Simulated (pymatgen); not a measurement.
# Replacing Fe by In in FeSb₂: what the powder lines tell

FeSb₂, orthorhombic, space group Pnn2 (No. 34), with a = 5.833 Å, b = 6.538 Å and c = 3.197 Å. Kinematic patterns for neutrons of 1.909 Å, with 40 % of the Fe atoms replaced at random by In. Each pattern is scaled to its strongest line.

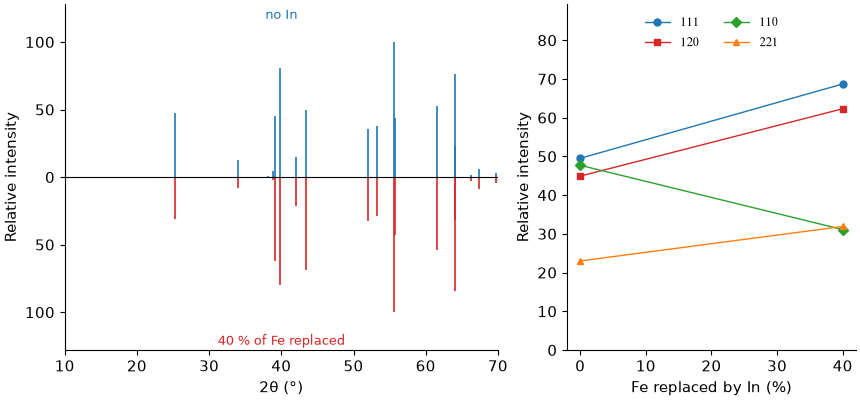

(111) at 43.48° changes most, from 50 % of the strongest line to 69 %. For neutrons Fe has a scattering length of 9.4 fm and In one of 4.1 fm, so the site's average goes to 7.3 fm. The cell was kept fixed, so the lines stay where they are; in a real solid solution the lattice constants would change too and shift them.

Unless a measurement is named, the values are calculated.

What the underlying runs cost (pymatgen, neutron powder pattern, FeSb2): 2 runs, 1.2 s each, on 1 thread of Arm Neoverse V2, shared host.
